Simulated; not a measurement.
# AlBH (doublet): wave-function methods side by side at a displaced geometry (v1), cc-pVDZ

How much of the correlation energy of AlBH (doublet) does each wave-function method recover here?

The runs use an electronic-structure code, Gaussian basis; cc-pVDZ, core rule «outside noble gas», up to 6 orbitals frozen.

Plan: UHF; CCSD(T) on ROHF; CCSD(T) on UHF; BCCD(T) on ROHF; CISD as a restricted active space (open shells left free, so some higher excitations enter); CCSDT(Q) on ROHF; CCSDT(Q) on UHF; CASSCF and MRCISD+Q, 7 electrons in 9 orbitals; CASSCF and MRCISD+Q(relaxed), 7 electrons in 9 orbitals; CASSCF and NEVPT2, 7 electrons in 9 orbitals.

24 further runs of the same task are left out: 2 for a known fault of the program, 8 that didn't finish, 14 set aside as unsound or not needed. Runs told in other sessions of the task aren't counted.

### 1 What is computed

The geometry is a PBE0/def2-TZVP stationary point (not a proven minimum) with its atoms shifted at random (size 0.040 Å).

3 atoms, charge 0, spin multiplicity 2.

Atoms are counted from 1 here; the program's logs count them from 0.

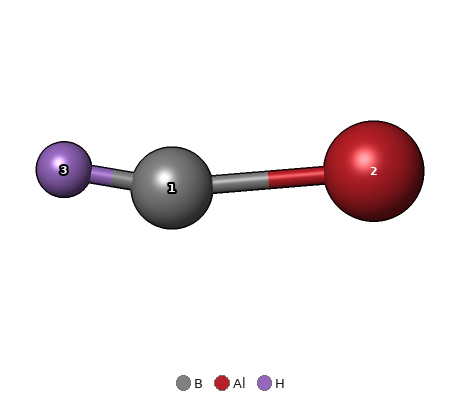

The structure; boron grey, aluminium red, hydrogen purple; atoms are numbered from 1 in the order of the file.

In the tables R marks a restricted open-shell determinant and U an unrestricted one; 'valence' is the active space of 7 electrons in 9 orbitals; energies count from the table's Hartree-Fock row.

### 2 UHF

in.yaml reads:

```yaml
crystal:
  periodic: [false, false, false]
  atoms:
    - {symbol: B, position_ang: [-0.015433, -0.100990, 0.335976]}
    - {symbol: Al, position_ang: [-0.016266, -0.058502, -1.794552]}
    - {symbol: H, position_ang: [0.031698, 0.159492, 1.458575]}
basis:
  gaussian: {orbitals: cc-pVDZ}
magnetization: {spin_polarized: true, initial_magnetization: 1}
hamiltonian: {xc: hf}
output: {orbitals: {seedname: orbitals}}
```

On the command line:

```sh
dft run in.yaml --threads 1 --pin off --events-out ev --progress --plain --max-ram 2393MiB
```

The log of the run:

```text
Functional definition: HF
  name "HF"
  cite "Fock, Z. Phys. 61, 126 (1930) doi:10.1007/BF01340294"
  parent pbe
  exchange = exact_x
  correlation = 0
359 factors; integrals over basis functions are off by at most 6.9e-4 eV
mean field evaluation 1: about -7266.4224 eV, gradient 6.6e0 eV
mean field evaluation 2: about -7266.4384 eV, gradient 6.6e0 eV
mean field evaluation 4: about -7267.1506 eV, gradient 6.7e-1 eV
mean field evaluation 8: about -7267.1766 eV, gradient 2.1e-1 eV
mean field evaluation 16: about -7267.3007 eV, gradient 6.0e-1 eV
mean field evaluation 32: about -7267.3122 eV, gradient 5.7e-2 eV
mean field evaluation 64: about -7267.1909 eV, gradient 3.4e-1 eV
mean field evaluation 96: about -7267.3114 eV, gradient 3.0e-2 eV
mean field evaluation 128: about -7266.9594 eV, gradient 2.9e0 eV
mean field evaluation 160: about -7267.3093 eV, gradient 3.1e-2 eV
mean field evaluation 192: about -7266.6928 eV, gradient 2.8e0 eV
mean field evaluation 224: about -7267.2083 eV, gradient 6.5e-2 eV
mean field evaluation 256: about -7267.1988 eV, gradient 3.8e-1 eV
mean field evaluation 288: about -7266.2466 eV, gradient 3.7e0 eV
mean field evaluation 320: about -7267.1982 eV, gradient 4.1e-1 eV
mean field evaluation 352: about -7267.2170 eV, gradient 1.5e-1 eV
mean field evaluation 384: about -7267.2663 eV, gradient 3.1e-1 eV
mean field evaluation 416: about -7267.1783 eV, gradient 9.9e-4 eV
mean field evaluation 448: about -7267.3026 eV, gradient 2.2e-1 eV
mean field -7267.31946610 eV, -267.0690644130 hartree, gradient 8.8e-6 eV, S^2 1.269059; 11 other end points of the search recorded, 0 dependent functions left out
reference -7267.31946610 eV, -267.0690644130 hartree; 10, 9 occupied and 27, 28 virtual orbitals, 359 factors
Total energy: -7267.31946610 eV, -267.0690644130 hartree
```

Run time: 1.6 s. Hardware: 1 thread of Intel Xeon at 2.60GHz, shared host.

From the report: ⟨S²⟩ of the determinant 1.269 (pure doublet: 0.75). The determinant of HF (⟨S²⟩ 1.27) is far from a pure spin state, so its energy mixes those of several spin states; that is harmless only where they are near-degenerate.

### 3 CCSD(T) on ROHF

Changes to in.yaml since step 2:

```diff
@@ -8,4 +8,4 @@
   gaussian: {orbitals: cc-pVDZ}
-magnetization: {spin_polarized: true, initial_magnetization: 1}
-hamiltonian: {xc: hf}
-output: {orbitals: {seedname: orbitals}}
+magnetization: {spin_polarized: false, initial_magnetization: 1}
+correlation: {method: ccsd_t, electrons: outside_noble_gas}
+output: {forces: true}
```

Same command.

The log of the run, shortened:

```text
Functional definition: HF
  name "HF"
  cite "Fock, Z. Phys. 61, 126 (1930) doi:10.1007/BF01340294"
  parent pbe
[...]
359 factors; integrals over basis functions are off by at most 6.9e-4 eV
[...]
mean field -7267.11539367 eV, -267.0615648895 hartree, gradient 2.4e-9 eV, S^2 0.750000; 10 other end points of the search recorded, 0 dependent functions left out
[...]
determinant -7267.11539367 eV, -267.0615648895 hartree, with singles and doubles -7270.89503317 eV, -267.2004640794 hartree
determinant -7267.10193457 eV, -267.0610702769 hartree, with singles and doubles -7270.89000627 eV, -267.2002793443 hartree
determinant -7265.31470977 eV, -266.9953909768 hartree, with singles and doubles -7269.39605403 eV, -267.1453776118 hartree
determinant -7267.11539367 eV, -267.0615648895 hartree, with singles and doubles -7270.89597738 eV, -267.2004987786 hartree
[...]
unrestricted determinant -7267.31946610 eV, -267.0690644131 hartree, S^2 1.2691
6 core orbitals not correlated: weight in the atoms' cores, before any rotation towards them, 1.000 or more for the frozen orbitals, at most 0.000 for the correlated occupied ones
reference -7267.11539367 eV, -267.0615648895 hartree; 4, 3 occupied and 27, 28 virtual orbitals, 359 factors
second order -2.79014185 eV of doubles, -0.04575689 eV of singles
cycle   1  -3.78058816 eV  change   -4.4e-6 eV  update   5.7e-6
[...]
cycle   6  -3.78059041 eV  change   -4.0e-9 eV  update   6.5e-9
perturbative correction -0.10072565 eV, -0.0037015995 hartree
[...]
Total energy: -7270.99670973 eV, -267.2042006239 hartree
Atom 0 at    -0.015433    -0.100990     0.335976 Å, force    -0.049097    -0.274453    -1.030300 eV/Å
Atom 1 at    -0.016266    -0.058502    -1.794552 Å, force    -0.006492    -0.026457    -0.577061 eV/Å
Atom 2 at     0.031698     0.159492     1.458575 Å, force     0.055590     0.300911     1.607361 eV/Å
Dipole moment:     0.005826     0.030628     0.209329 e Å
```

Run time: 6.5 s. Hardware: 1 thread of Intel Xeon at 2.60GHz, shared host.

From the report: correlation -3.8813 eV; T1 0.027; largest double amplitude 0.06.

### 4 CCSD(T) on UHF

Changes to in.yaml since step 3:

```diff
@@ -8,3 +8,3 @@
   gaussian: {orbitals: cc-pVDZ}
-magnetization: {spin_polarized: false, initial_magnetization: 1}
+magnetization: {spin_polarized: true, initial_magnetization: 1}
 correlation: {method: ccsd_t, electrons: outside_noble_gas}
```

Same command.

The log of the run, shortened:

```text
Functional definition: HF
  name "HF"
  cite "Fock, Z. Phys. 61, 126 (1930) doi:10.1007/BF01340294"
  parent pbe
[...]
359 factors; integrals over basis functions are off by at most 6.9e-4 eV
[...]
mean field -7267.31946610 eV, -267.0690644131 hartree, gradient 5.6e-8 eV, S^2 1.269054; 39 other end points of the search recorded, 0 dependent functions left out
determinant -7267.31946610 eV, -267.0690644131 hartree, with singles and doubles -7270.83468710 eV, -267.1982464022 hartree
determinant -7267.31150943 eV, -267.0687720108 hartree, with singles and doubles -7270.83081826 eV, -267.1981042249 hartree
determinant -7267.26782967 eV, -267.0671668093 hartree, with singles and doubles -7270.83042948 eV, -267.1980899375 hartree
determinant -7267.22565985 eV, -267.0656170970 hartree, with singles and doubles -7270.89609968 eV, -267.2005032730 hartree
[...]
6 core orbitals not correlated: weight in the atoms' cores, before any rotation towards them, 1.000 or more for the frozen orbitals, at most 0.000 for the correlated occupied ones
reference -7267.22565985 eV, -267.0656170970 hartree; 4, 3 occupied and 27, 28 virtual orbitals, 359 factors
second order -2.66536362 eV of doubles, -0.00000000 eV of singles
cycle   1  -3.67212593 eV  change    2.0e-6 eV  update   1.7e-6
[...]
cycle   3  -3.67212452 eV  change    1.7e-7 eV  update   4.6e-7
perturbative correction -0.09878563 eV, -0.0036303048 hartree
[...]
Total energy: -7270.99657000 eV, -267.2041954889 hartree
Atom 0 at    -0.015433    -0.100990     0.335976 Å, force    -0.049174    -0.274932    -1.029824 eV/Å
Atom 1 at    -0.016266    -0.058502    -1.794552 Å, force    -0.006456    -0.026243    -0.576895 eV/Å
Atom 2 at     0.031698     0.159492     1.458575 Å, force     0.055631     0.301175     1.606719 eV/Å
Dipole moment:     0.005832     0.030662     0.209306 e Å
```

Wall time 13 s (1 thread of Intel Xeon at 2.60GHz, shared host).

From the report: ⟨S²⟩ of the determinant 0.870 (pure doublet: 0.75); correlation -3.7709 eV; T1 0.048; largest double amplitude 0.08.

### 5 BCCD(T) on ROHF

Changes to in.yaml since step 4:

```diff
@@ -8,4 +8,3 @@
   gaussian: {orbitals: cc-pVDZ}
-magnetization: {spin_polarized: true, initial_magnetization: 1}
-correlation: {method: ccsd_t, electrons: outside_noble_gas}
-output: {forces: true}
+magnetization: {spin_polarized: false, initial_magnetization: 1}
+correlation: {method: bccd_t, electrons: outside_noble_gas}
```

Launched as before.

The log of the run, shortened:

```text
Functional definition: HF
  name "HF"
  cite "Fock, Z. Phys. 61, 126 (1930) doi:10.1007/BF01340294"
  parent pbe
[...]
359 factors; integrals over basis functions are off by at most 6.9e-4 eV
[...]
mean field -7267.11539367 eV, -267.0615648895 hartree, gradient 2.4e-9 eV, S^2 0.750000; 10 other end points of the search recorded, 0 dependent functions left out
[...]
determinant -7267.11539367 eV, -267.0615648895 hartree, with singles and doubles -7270.89503317 eV, -267.2004640794 hartree
determinant -7267.10193457 eV, -267.0610702769 hartree, with singles and doubles -7270.89000627 eV, -267.2002793443 hartree
determinant -7265.31470977 eV, -266.9953909768 hartree, with singles and doubles -7269.39605403 eV, -267.1453776118 hartree
determinant -7267.11539367 eV, -267.0615648895 hartree, with singles and doubles -7270.89597738 eV, -267.2004987786 hartree
determinant -7267.10193457 eV, -267.0610702769 hartree, with singles and doubles -7270.89025916 eV, -267.2002886377 hartree
unrestricted determinant -7267.31946610 eV, -267.0690644131 hartree, S^2 1.2691
6 core orbitals not correlated: weight in the atoms' cores, before any rotation towards them, 1.000 or more for the frozen orbitals, at most 0.000 for the correlated occupied ones
reference -7267.11539367 eV, -267.0615648895 hartree; 4, 3 occupied and 27, 28 virtual orbitals, 359 factors
second order -2.79014185 eV of doubles, -0.04575689 eV of singles
cycle   1  -3.78275840 eV  change   -2.2e-3 eV  update   4.4e-3
[...]
cycle  12  -3.77963640 eV  change   -2.0e-6 eV  update   4.6e-6
perturbative correction -0.10260900 eV, -0.0037708113 hartree
Total energy: -7270.99763907 eV, -267.2042347766 hartree
```

It took 5.5 s on 1 thread of Intel Xeon at 2.60GHz, shared host.

From the report: correlation -3.8822 eV; largest double amplitude 0.06.

### 6 CISD as a restricted active space (open shells left free, so some higher excitations enter)

Changes to in.yaml since step 5:

```diff
@@ -9,2 +9,2 @@
 magnetization: {spin_polarized: false, initial_magnetization: 1}
-correlation: {method: bccd_t, electrons: outside_noble_gas}
+correlation: {active_space: {ras: {orbitals: [3, 1, 27], electrons: 7, max_holes: 2, max_particles: 2}, fixed_orbitals: true}}
```

Launched as before.

The log of the run:

```text
Functional definition: HF
  name "HF"
  cite "Fock, Z. Phys. 61, 126 (1930) doi:10.1007/BF01340294"
  parent pbe
  exchange = exact_x
  correlation = 0
359 factors; integrals over basis functions are off by at most 6.9e-4 eV
mean field evaluation 1: about -7266.4068 eV, gradient 8.6e0 eV
mean field evaluation 2: about -7266.4217 eV, gradient 8.6e0 eV
mean field evaluation 4: about -7267.0868 eV, gradient 7.4e-1 eV
mean field evaluation 8: about -7267.1010 eV, gradient 1.5e-1 eV
mean field evaluation 16: about -7267.1029 eV, gradient 1.2e-1 eV
mean field evaluation 32: about -7267.1154 eV, gradient 9.2e-4 eV
mean field evaluation 64: about -7267.1019 eV, gradient 3.3e-6 eV
mean field evaluation 96: about -7267.1147 eV, gradient 2.3e-2 eV
mean field evaluation 128: about -7267.1019 eV, gradient 2.0e-6 eV
mean field -7267.11539367 eV, -267.0615648895 hartree, gradient 2.4e-9 eV, S^2 0.750000; 9 other end points of the search recorded, 0 dependent functions left out
reference -7267.11539367 eV, -267.0615648895 hartree; 10, 9 occupied and 27, 28 virtual orbitals, 359 factors
state -7270.64953461 eV, -267.1914421736 hartree
Total energy: -7270.64953461 eV, -267.1914421736 hartree
```

It took 1.2 s on 1 thread of Intel Xeon at 2.60GHz, shared host.

From the report: 9,877 determinants.

(Part 1 of 2 ends here.)
